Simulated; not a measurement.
Molecular dynamics of C₅H₈O₂ (part 1 of 4)

System: C₅H₈O₂, SMILES CC(=O)CC(C)=O.
Method: RKS PBE-d3bjatm/def2-SVP.

The geometry comes from this level: PBE0-D4/def2-TZVP. Figures and captions count atoms from 1; the log counts them from 0 in places.

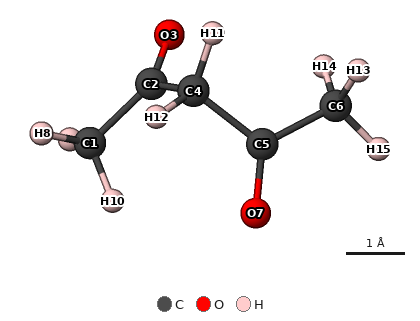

*The structure as given in the input (ball-and-stick view, seen at a tilt; atoms are numbered from 1 in the order of the input).*

Bond lengths as drawn: C–C 1.50 to 1.52 Å, C–H 1.09 Å and C–O 1.20 Å.

**Summary**

- outcome: finished
- mean temperature over the second half: 361 K
- trajectory: 50 steps, 25 fs
- ensemble: nvt_langevin
- temperature in the input: 500 K
- time step: 0.5 fs
- potential energy (last step): −9391.0878 eV
- mean-field energy (last step): −9390.7610 eV
- dispersion energy (last step): −0.3268 eV
- SCF solution under orbital rotations (last step): stable
- largest force (length of the vector) (last step): 2.486 eV/Å
- dipole moment (last step): 1.53 D
- hardware: 4 threads of Arm Neoverse V1, 23 GiB of memory available, shared host
- wall time: 88 s (CPU time 5.6 min)
- peak memory: 0.19 GiB

**Remarks**

So short a trajectory is not equilibrated. The logged temperature at the start can lie below the typed one, since it is counted over all degrees of freedom.

**Input**
```yaml
crystal:
  periodic: [false, false, false]
  atoms:
    - {symbol: C, position_ang: [-2.209963, -0.014583, -0.301489]}
    - {symbol: C, position_ang: [-1.036390, 0.346542, 0.556713]}
    - {symbol: O, position_ang: [-0.929189, 1.404964, 1.122168]}
    - {symbol: C, position_ang: [0.071643, -0.695543, 0.638626]}
    - {symbol: C, position_ang: [1.039029, -0.407930, -0.502379]}
    - {symbol: C, position_ang: [2.150213, 0.547299, -0.190924]}
    - {symbol: O, position_ang: [0.871325, -0.898090, -1.590089]}
    - {symbol: H, position_ang: [-2.761205, -0.835814, 0.166550]}
    - {symbol: H, position_ang: [-2.866988, 0.843561, -0.427958]}
    - {symbol: H, position_ang: [-1.859298, -0.382544, -1.269918]}
    - {symbol: H, position_ang: [0.565359, -0.592330, 1.604799]}
    - {symbol: H, position_ang: [-0.326671, -1.700830, 0.502036]}
    - {symbol: H, position_ang: [2.836974, 0.082854, 0.523219]}
    - {symbol: H, position_ang: [1.744610, 1.438447, 0.296496]}
    - {symbol: H, position_ang: [2.688652, 0.813297, -1.098351]}
basis:
  gaussian: {orbitals: def2-SVP}
hamiltonian: {xc: {name: PBE}, dispersion: d3bjatm}
md: {timestep: 0.5 fs, n_steps: 50, ensemble: nvt_langevin, temperature: 500, initial_velocities: maxwell_boltzmann, friction: 0.01, seed: 850}
```

Run as:
```bash
dft run in.yaml --threads 4 --pin off --events-out ev --progress --plain --max-ram 11315MiB
```

**The program's output**
```
Functional definition: PBE
  name "PBE"
  cite "Perdew, Burke & Ernzerhof, Phys. Rev. Lett. 77, 3865 (1996) doi:10.1103/PhysRevLett.77.3865"
  parent pbe
  parameter kappa = 0.804
  parameter beta = 0.06672455060314922
  exchange = pbe_x(kappa = kappa, mu = beta*pi^2/3)
  correlation = pbe_c(beta = beta)
1540 factors; their error is unknown
mean field evaluation 1: about -9377.4099 eV, gradient 7.9e1 eV
mean field evaluation 2: about -9361.7591 eV, gradient 1.2e2 eV
mean field evaluation 4: about -9391.2488 eV, gradient 5.4e0 eV
mean field evaluation 8: about -9391.3168 eV, gradient 1.0e-1 eV
mean field evaluation 16: about -9391.2423 eV, gradient 2.5e-3 eV
mean field -9391.24226156 eV, -345.1217874997 hartree, gradient 1.7e-5 eV, S^2 0.000000; 0 other end points of the search recorded, 0 dependent functions left out
the calculation of the forces begins
reference -9391.24229564 eV, -345.1217887520 hartree; 27, 27 occupied and 111, 111 virtual orbitals, 1540 factors
md step     0: t =     0.00 fs  T =   466.7 K  F+E_penalty+E_count = -9391.57778427 eV  E_kin = 0.904820 eV  (30 SCF iters)
these checks for a lower state are left out or cut short: starts, cluster_reference, orbital_swaps, neighbouring_geometries, increment
1540 factors; their error is unknown
mean field -9391.22765725 eV, -345.1212508011 hartree, gradient 6.9e-6 eV, S^2 0.000000; 0 other end points of the search recorded, 0 dependent functions left out
the calculation of the forces begins
reference -9391.22769133 eV, -345.1212520537 hartree; 27, 27 occupied and 111, 111 virtual orbitals, 1540 factors
md step     1: t =     0.50 fs  T =   473.8 K  F+E_penalty+E_count = -9391.56292520 eV  E_kin = 0.918656 eV  (32 SCF iters)
[... from here on the SCF iterations and repeated set-up lines of each step are left out, up to the last step ...]
md step     2: t =     1.00 fs  T =   452.1 K  F+E_penalty+E_count = -9391.52514810 eV  E_kin = 0.876556 eV  (32 SCF iters)
md step     3: t =     1.50 fs  T =   440.6 K  F+E_penalty+E_count = -9391.47405401 eV  E_kin = 0.854294 eV  (32 SCF iters)
md step     4: t =     2.00 fs  T =   412.7 K  F+E_penalty+E_count = -9391.41500174 eV  E_kin = 0.800128 eV  (33 SCF iters)
md step     5: t =     2.50 fs  T =   400.6 K  F+E_penalty+E_count = -9391.35608357 eV  E_kin = 0.776668 eV  (33 SCF iters)
md step     6: t =     3.00 fs  T =   409.1 K  F+E_penalty+E_count = -9391.29912157 eV  E_kin = 0.793172 eV  (33 SCF iters)
md step     7: t =     3.50 fs  T =   394.5 K  F+E_penalty+E_count = -9391.24166210 eV  E_kin = 0.764874 eV  (33 SCF iters)
md step     8: t =     4.00 fs  T =   386.8 K  F+E_penalty+E_count = -9391.18565124 eV  E_kin = 0.750040 eV  (34 SCF iters)
md step     9: t =     4.50 fs  T =   355.7 K  F+E_penalty+E_count = -9391.12928389 eV  E_kin = 0.689741 eV  (33 SCF iters)
md step    10: t =     5.00 fs  T =   311.3 K  F+E_penalty+E_count = -9391.07399448 eV  E_kin = 0.603587 eV  (33 SCF iters)
md step    11: t =     5.50 fs  T =   290.4 K  F+E_penalty+E_count = -9391.02487299 eV  E_kin = 0.562997 eV  (34 SCF iters)
md step    12: t =     6.00 fs  T =   273.5 K  F+E_penalty+E_count = -9390.99116189 eV  E_kin = 0.530298 eV  (34 SCF iters)
md step    13: t =     6.50 fs  T =   253.1 K  F+E_penalty+E_count = -9390.97264657 eV  E_kin = 0.490728 eV  (34 SCF iters)
md step    14: t =     7.00 fs  T =   244.8 K  F+E_penalty+E_count = -9390.96668824 eV  E_kin = 0.474599 eV  (33 SCF iters)
md step    15: t =     7.50 fs  T =   273.9 K  F+E_penalty+E_count = -9390.97717396 eV  E_kin = 0.531050 eV  (33 SCF iters)
md step    16: t =     8.00 fs  T =   274.8 K  F+E_penalty+E_count = -9391.00057774 eV  E_kin = 0.532814 eV  (33 SCF iters)
md step    17: t =     8.50 fs  T =   307.5 K  F+E_penalty+E_count = -9391.03860782 eV  E_kin = 0.596216 eV  (32 SCF iters)
md step    18: t =     9.00 fs  T =   345.7 K  F+E_penalty+E_count = -9391.08565346 eV  E_kin = 0.670368 eV  (32 SCF iters)
md step    19: t =     9.50 fs  T =   369.7 K  F+E_penalty+E_count = -9391.13192710 eV  E_kin = 0.716789 eV  (33 SCF iters)
md step    20: t =    10.00 fs  T =   396.3 K  F+E_penalty+E_count = -9391.17139838 eV  E_kin = 0.768482 eV  (32 SCF iters)
md step    21: t =    10.50 fs  T =   403.2 K  F+E_penalty+E_count = -9391.19451174 eV  E_kin = 0.781795 eV  (32 SCF iters)
md step    22: t =    11.00 fs  T =   402.8 K  F+E_penalty+E_count = -9391.20607752 eV  E_kin = 0.781009 eV  (33 SCF iters)
md step    23: t =    11.50 fs  T =   416.5 K  F+E_penalty+E_count = -9391.21934463 eV  E_kin = 0.807605 eV  (33 SCF iters)
md step    24: t =    12.00 fs  T =   416.0 K  F+E_penalty+E_count = -9391.23996781 eV  E_kin = 0.806677 eV  (33 SCF iters)
md step    25: t =    12.50 fs  T =   420.9 K  F+E_penalty+E_count = -9391.26825440 eV  E_kin = 0.816092 eV  (33 SCF iters)
md step    26: t =    13.00 fs  T =   441.0 K  F+E_penalty+E_count = -9391.29470005 eV  E_kin = 0.854975 eV  (33 SCF iters)
md step    27: t =    13.50 fs  T =   453.0 K  F+E_penalty+E_count = -9391.30970667 eV  E_kin = 0.878285 eV  (33 SCF iters)
md step    28: t =    14.00 fs  T =   448.2 K  F+E_penalty+E_count = -9391.30613214 eV  E_kin = 0.869063 eV  (33 SCF iters)
md step    29: t =    14.50 fs  T =   453.2 K  F+E_penalty+E_count = -9391.28002721 eV  E_kin = 0.878639 eV  (33 SCF iters)
md step    30: t =    15.00 fs  T =   404.1 K  F+E_penalty+E_count = -9391.23479670 eV  E_kin = 0.783492 eV  (33 SCF iters)
md step    31: t =    15.50 fs  T =   370.8 K  F+E_penalty+E_count = -9391.18334390 eV  E_kin = 0.718927 eV  (34 SCF iters)
md step    32: t =    16.00 fs  T =   368.1 K  F+E_penalty+E_count = -9391.13239627 eV  E_kin = 0.713744 eV  (34 SCF iters)
md step    33: t =    16.50 fs  T =   356.0 K  F+E_penalty+E_count = -9391.08761729 eV  E_kin = 0.690270 eV  (33 SCF iters)
md step    34: t =    17.00 fs  T =   334.7 K  F+E_penalty+E_count = -9391.05367475 eV  E_kin = 0.648861 eV  (33 SCF iters)
md step    35: t =    17.50 fs  T =   323.6 K  F+E_penalty+E_count = -9391.03329982 eV  E_kin = 0.627504 eV  (34 SCF iters)
md step    36: t =    18.00 fs  T =   316.9 K  F+E_penalty+E_count = -9391.02790785 eV  E_kin = 0.614369 eV  (34 SCF iters)
md step    37: t =    18.50 fs  T =   333.0 K  F+E_penalty+E_count = -9391.03576665 eV  E_kin = 0.645664 eV  (34 SCF iters)
md step    38: t =    19.00 fs  T =   337.2 K  F+E_penalty+E_count = -9391.05228118 eV  E_kin = 0.653869 eV  (32 SCF iters)
md step    39: t =    19.50 fs  T =   343.9 K  F+E_penalty+E_count = -9391.07128081 eV  E_kin = 0.666754 eV  (34 SCF iters)
md step    40: t =    20.00 fs  T =   341.0 K  F+E_penalty+E_count = -9391.08592885 eV  E_kin = 0.661116 eV  (33 SCF iters)
md step    41: t =    20.50 fs  T =   347.0 K  F+E_penalty+E_count = -9391.09397680 eV  E_kin = 0.672856 eV  (34 SCF iters)
md step    42: t =    21.00 fs  T =   341.8 K  F+E_penalty+E_count = -9391.08869313 eV  E_kin = 0.662659 eV  (34 SCF iters)
md step    43: t =    21.50 fs  T =   315.7 K  F+E_penalty+E_count = -9391.06945431 eV  E_kin = 0.612106 eV  (34 SCF iters)
md step    44: t =    22.00 fs  T =   296.4 K  F+E_penalty+E_count = -9391.04932999 eV  E_kin = 0.574725 eV  (33 SCF iters)
md step    45: t =    22.50 fs  T =   294.1 K  F+E_penalty+E_count = -9391.03662064 eV  E_kin = 0.570280 eV  (34 SCF iters)
md step    46: t =    23.00 fs  T =   315.8 K  F+E_penalty+E_count = -9391.03122159 eV  E_kin = 0.612245 eV  (34 SCF iters)
md step    47: t =    23.50 fs  T =   327.3 K  F+E_penalty+E_count = -9391.03677810 eV  E_kin = 0.634571 eV  (33 SCF iters)
md step    48: t =    24.00 fs  T =   352.4 K  F+E_penalty+E_count = -9391.05559719 eV  E_kin = 0.683308 eV  (34 SCF iters)
md step    49: t =    24.50 fs  T =   371.8 K  F+E_penalty+E_count = -9391.07695679 eV  E_kin = 0.720876 eV  (33 SCF iters)
these checks for a lower state are left out or cut short: starts, cluster_reference, orbital_swaps, neighbouring_geometries, increment
1540 factors; their error is unknown
mean field evaluation 416: about -9390.7610 eV, gradient 1.1e-5 eV
mean field -9390.76099540 eV, -345.1041012947 hartree, gradient 1.1e-5 eV, S^2 0.000000; 0 other end points of the search recorded, 0 dependent functions left out
the calculation of the forces begins
reference -9390.76103030 eV, -345.1041025769 hartree; 27, 27 occupied and 111, 111 virtual orbitals, 1540 factors
1540 factors; their error is unknown
mean field -9390.76099540 eV, -345.1041012947 hartree, gradient 2.6e-5 eV, S^2 0.000000; 1 other end points of the search recorded, 0 dependent functions left out
the calculation of the forces begins
reference -9390.76103030 eV, -345.1041025769 hartree; 27, 27 occupied and 111, 111 virtual orbitals, 1540 factors
md step    50: t =    25.00 fs  T =   383.6 K  F+E_penalty+E_count = -9391.08780365 eV  E_kin = 0.743713 eV  (31 SCF iters)
```

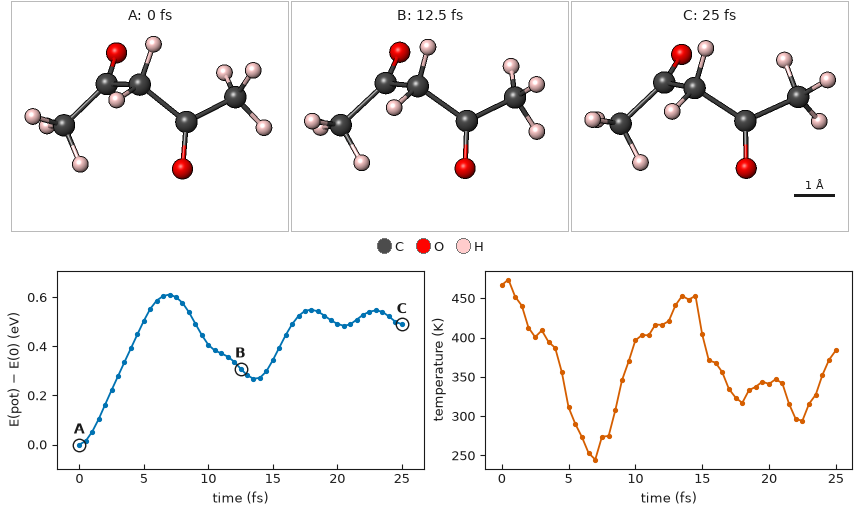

*Frames of the molecular dynamics (ball-and-stick, seen at a tilt) above the curves, on which the letters mark them.*

The trajectory kept here has 51 frames over 25 fs. The temperature starts at 467 K, ranges from 245 to 474 K and averages 361 K over the second half. The potential energy ends 0.490 eV above its first value. After an unweighted best fit of the last frame on the first, the root-mean-square displacement is 0.24 Å, and H13 has moved furthest (0.42 Å).

```
Total energy: -9391.08783854 eV, -345.1161125586 hartree
Atom 0 at    -2.285843    -0.109291    -0.299489 Å, force    -1.185951     1.383721     0.721118 eV/Å
Atom 1 at    -1.135807     0.321194     0.578886 Å, force     0.741644    -1.456170    -0.893894 eV/Å
Atom 2 at    -0.909301     1.409947     1.048776 Å, force    -0.348309     0.602061     0.409619 eV/Å
Atom 3 at    -0.037159    -0.792511     0.589965 Å, force     0.163968     0.121901    -0.871276 eV/Å
Atom 4 at     1.036481    -0.353011    -0.439657 Å, force     1.816706     0.048016    -1.671023 eV/Å
Atom 5 at     2.160113     0.767923    -0.150277 Å, force    -0.953236    -1.142745     1.991978 eV/Å
Atom 6 at     1.055670    -0.901789    -1.542463 Å, force    -0.351298     0.379401     0.774071 eV/Å
Atom 7 at    -2.717101    -1.059618     0.045550 Å, force     0.025181    -0.328775     0.016892 eV/Å
Atom 8 at    -3.115048     0.663492    -0.296715 Å, force     0.656230    -0.443103    -0.208212 eV/Å
Atom 9 at    -1.864269    -0.253852    -1.303473 Å, force     0.015287    -0.102348    -0.399592 eV/Å
Atom 10 at     0.401538    -0.815711     1.581632 Å, force     0.296469    -0.131945     0.776400 eV/Å
Atom 11 at    -0.395824    -1.818001     0.236672 Å, force     0.281280     1.058359     0.465500 eV/Å
Atom 12 at     3.115723     0.327554     0.307642 Å, force    -0.879450     0.013220    -0.822223 eV/Å
Atom 13 at     1.763625     1.335153     0.709722 Å, force    -0.080986     0.463431     0.073036 eV/Å
Atom 14 at     2.407515     1.485412    -0.953202 Å, force    -0.197537    -0.465023    -0.362393 eV/Å
Dipole moment:    -0.120516    -0.195084     0.219698 e Å
```

**Trajectory as extended XYZ (Å, eV, eV/Å), 51 frames, from step=0 to step=50**
```
15
Properties=species:S:1:pos:R:3:forces:R:3 step=0 time_fs=0.0 energy=-9391.57778 temperature=466.7
C    -2.2100   -0.0146   -0.3015    0.1375  -0.0073   0.0429
C    -1.0364    0.3465    0.5567   -0.1226  -0.7338  -0.2691
O    -0.9292    1.4050    1.1222    0.1465   1.2777   0.6363
C     0.0716   -0.6955    0.6386   -0.0085   0.0841  -0.0777
C     1.0390   -0.4079   -0.5024    0.1763   0.2235   0.7383
C     2.1502    0.5473   -0.1909   -0.1304  -0.0587   0.0178
O     0.8713   -0.8981   -1.5901   -0.2238  -0.5477  -1.3070
H    -2.7612   -0.8358    0.1666   -0.2846  -0.4128   0.1969
H    -2.8670    0.8436   -0.4280   -0.3436   0.4501  -0.0601
H    -1.8593   -0.3825   -1.2699    0.1692  -0.2115  -0.4865
H     0.5654   -0.5923    1.6048    0.2215   0.0612   0.4938
H    -0.3267   -1.7008    0.5020   -0.1742  -0.5096  -0.0814
H     2.8370    0.0829    0.5232    0.3486  -0.1946   0.3615
H     1.7446    1.4384    0.2965   -0.1938   0.4462   0.2704
H     2.6887    0.8133   -1.0984    0.2819   0.1332  -0.4763
15
Properties=species:S:1:pos:R:3:forces:R:3 step=1 time_fs=0.5 energy=-9391.56293 temperature=473.8
C    -2.2125   -0.0169   -0.3007   -0.0550   0.3694  -0.0725
C    -1.0373    0.3472    0.5583   -0.1774  -0.8482  -0.3609
O    -0.9286    1.4041    1.1219    0.1609   1.4339   0.7225
C     0.0712   -0.6962    0.6385   -0.2303  -0.1348  -0.4632
C     1.0442   -0.4046   -0.5035   -0.1641   0.1197   0.9100
C     2.1442    0.5522   -0.1905    0.5358  -0.5668  -0.2276
O     0.8757   -0.8981   -1.5887   -0.1699  -0.5594  -1.3751
H    -2.7679   -0.8311    0.1657   -0.2916  -0.5694   0.2404
H    -2.8946    0.8355   -0.4337   -0.0172   0.2108  -0.0010
H    -1.8551   -0.3787   -1.2702    0.1326  -0.2279  -0.4506
H     0.5605   -0.6024    1.5978    0.3580   0.0983   0.7862
H    -0.3369   -1.7037    0.4948   -0.0601  -0.3102  -0.0586
H     2.8466    0.0692    0.5114    0.1498  -0.0527   0.1631
H     1.7605    1.4307    0.3057   -0.3795   0.8485   0.4639
H     2.6763    0.8008   -1.1133    0.2080   0.1889  -0.2765
15
Properties=species:S:1:pos:R:3:forces:R:3 step=2 time_fs=1.0 energy=-9391.52515 temperature=452.1
C    -2.2149   -0.0190   -0.2996   -0.2728   0.6923  -0.2435
C    -1.0382    0.3475    0.5595   -0.2299  -0.9019  -0.4083
O    -0.9283    1.4036    1.1216    0.1743   1.5324   0.7770
C     0.0706   -0.6968    0.6383   -0.4611  -0.3654  -0.8427
C     1.0491   -0.4013   -0.5045   -0.5055  -0.0013   1.0656
C     2.1382    0.5565   -0.1901    1.1775  -0.9851  -0.4730
O     0.8799   -0.8984   -1.5874   -0.1145  -0.5627  -1.4283
H    -2.7755   -0.8277    0.1641   -0.2762  -0.6955   0.2695
H    -2.9236    0.8277   -0.4390    0.3283  -0.0281   0.0622
H    -1.8504   -0.3747   -1.2720    0.0735  -0.2230  -0.3597
H     0.5549   -0.6130    1.5917    0.4923   0.1316   1.0696
H    -0.3480   -1.7071    0.4874    0.0644  -0.0954  -0.0325
H     2.8567    0.0554    0.4996   -0.0598   0.0982  -0.0241
H     1.7751    1.4257    0.3160   -0.5120   1.1567   0.6156
H     2.6647    0.7880   -1.1289    0.1215   0.2472  -0.0473
15
Properties=species:S:1:pos:R:3:forces:R:3 step=3 time_fs=1.5 energy=-9391.47405 temperature=440.6
C    -2.2174   -0.0211   -0.2986   -0.4884   0.9147  -0.4237
C    -1.0388    0.3474    0.5604   -0.2890  -0.8978  -0.4242
O    -0.9279    1.4034    1.1215    0.1833   1.5703   0.7969
C     0.0698   -0.6977    0.6382   -0.6579  -0.5734  -1.1653
C     1.0544   -0.3980   -0.5052   -0.8694  -0.1681   1.1619
C     2.1323    0.5603   -0.1896    1.7415  -1.2249  -0.6484
O     0.8838   -0.8990   -1.5864   -0.0511  -0.5391  -1.4258
H    -2.7839   -0.8263    0.1626   -0.2264  -0.7661   0.2698
H    -2.9521    0.8193   -0.4446    0.6520  -0.2269   0.1263
H    -1.8460   -0.3705   -1.2756    0.0022  -0.2074  -0.2304
H     0.5488   -0.6221    1.5879    0.5977   0.1501   1.2927
H    -0.3600   -1.7107    0.4804    0.1945   0.1123  -0.0035
H     2.8667    0.0411    0.4881   -0.2654   0.2549  -0.1951
H     1.7866    1.4234    0.3293   -0.5628   1.2919   0.6762
H     2.6524    0.7763   -1.1445    0.0392   0.3093   0.1925
```
